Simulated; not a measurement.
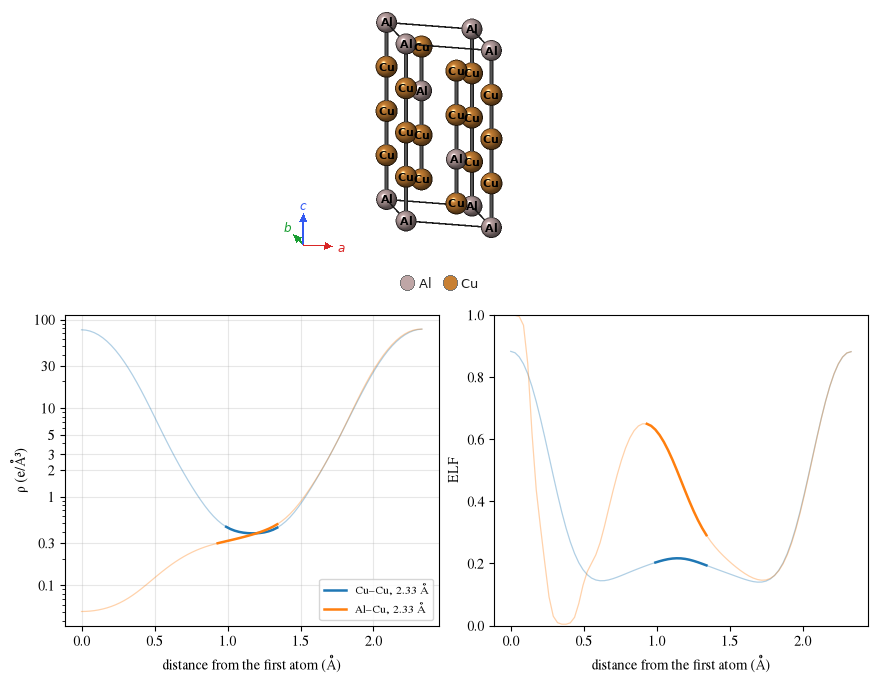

AlCu$_{3}$. Valence electron density and ELF along straight lines between neighbouring atoms. Thin, pale parts lie inside the atomic spheres. The structure is drawn too.

Space group R-3m; a point of a scan over the structure, not its minimum; a structure from a database of computed crystals, not necessarily the ambient phase; computed pressure about −6 GPa in this cell; computed without spin polarisation; PAW files of the earlier set (soft_1).

These are results of DFT PBE, scalar-relativistic, plane waves, PAW, not measurements.

In a PAW calculation such maps are meaningful between the atoms, not at the nuclei.

Input file:

```
crystal:
  lattice:
    - [-0.3582429007, 2.8711101707, 2.8711101707]
    - [2.8711101707, -0.3582429007, 2.8711101707]
    - [2.8711101707, 2.8711101707, -0.3582429007]
  atoms:
    - { symbol: Al, position: [0.0, 0.0, 0.0] }
    - { symbol: Cu, position: [0.5, 0.5, 0.5] }
    - { symbol: Cu, position: [0.25, 0.25, 0.25] }
    - { symbol: Cu, position: [0.75, 0.75, 0.75] }
basis:
  ecutwfc: 520.0
kpoints:
  mp_grid: { grid: [14, 14, 14] }
hamiltonian:
  xc: pbe
  pseudopotentials: { kind: paw, paw: { folder: soft_1 } }
scf:
  occupations: { method: gaussian, width: 0.15 }
output:
  forces: true
  stress: true
  eigenvalues: true
  write_density: true
  write_potential: true
  elf: true
  volumetric_format: npy
```

Run with:

```sh
dft run input.yaml --threads 2 --pin off --max-ram 4096MiB --backend cpu --events-out ev --progress --plain --runs-dir out
```

Below, planes, directions and counts refer to the conventional cell (a = 4.57 Å, b = 4.57 Å, c = 9.33 Å, α = 90.00°, β = 90.00°, γ = 120.00°).

### Compare the contacts.

Cu–Cu (2.33 Å): ρ is about 0.39 e/Å³ halfway; the ELF is about 0.20 at the midpoint (no localised pair shows between them).
Al–Cu (2.33 Å): ρ at the midpoint is about 0.37 e/Å³; the ELF peaks at about 0.65 between the atoms.

The PBE single point behind this (4 atoms in its input) took 15 s of wall time on 2 threads of Intel Xeon 6975P-C (Granite Rapids), with a peak memory of 0.81 GiB. The host was shared, and the program was a development build.
